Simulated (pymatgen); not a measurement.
# X-ray and neutron powder patterns of Ge₃N₄

Ge₃N₄, cubic, space group Fd3̄m (No. 227), a = 8.309 Å. Both patterns were computed from this one structure by kinematic theory, for Cu Kα radiation (1.5418 Å) and neutrons of 1.594 Å (nuclear scattering alone). The axis d doesn’t depend on the wavelength, so lines of the same planes stand at the same place.

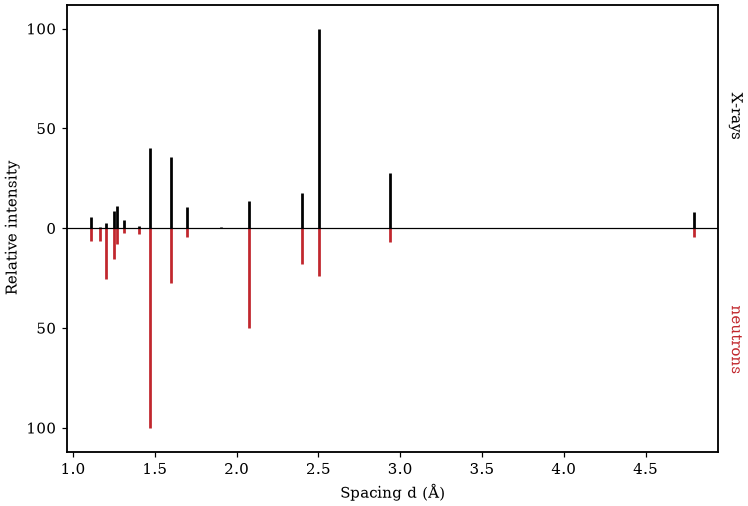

In the range that both cover, (311) (d = 2.505 Å) is the strongest line with X-rays and (440) (d = 1.469 Å) with neutrons. (440) goes from 40 % with X-rays to 100 % with neutrons. (311) goes from 100 % with X-rays to 24 % with neutrons. X-rays scatter from electrons, so Ge with 32 of them outweighs N with 7, and the atoms' scattering falls off towards small d. Neutrons scatter from nuclei, without such a fall-off, and with scattering lengths that have nothing to do with the number of electrons: 8.2 fm for Ge and 9.4 fm for N. Both patterns are scaled to their strongest line in the range shown; lines under about 0.5 % are missing.

Run times and hardware (pymatgen, Ge3N4), all on 1 thread of Arm Neoverse N1, shared host:

| run | wall time |
| --- | --- |
| X-ray powder pattern | 2.9 s |
| neutron powder pattern | 2.9 s |
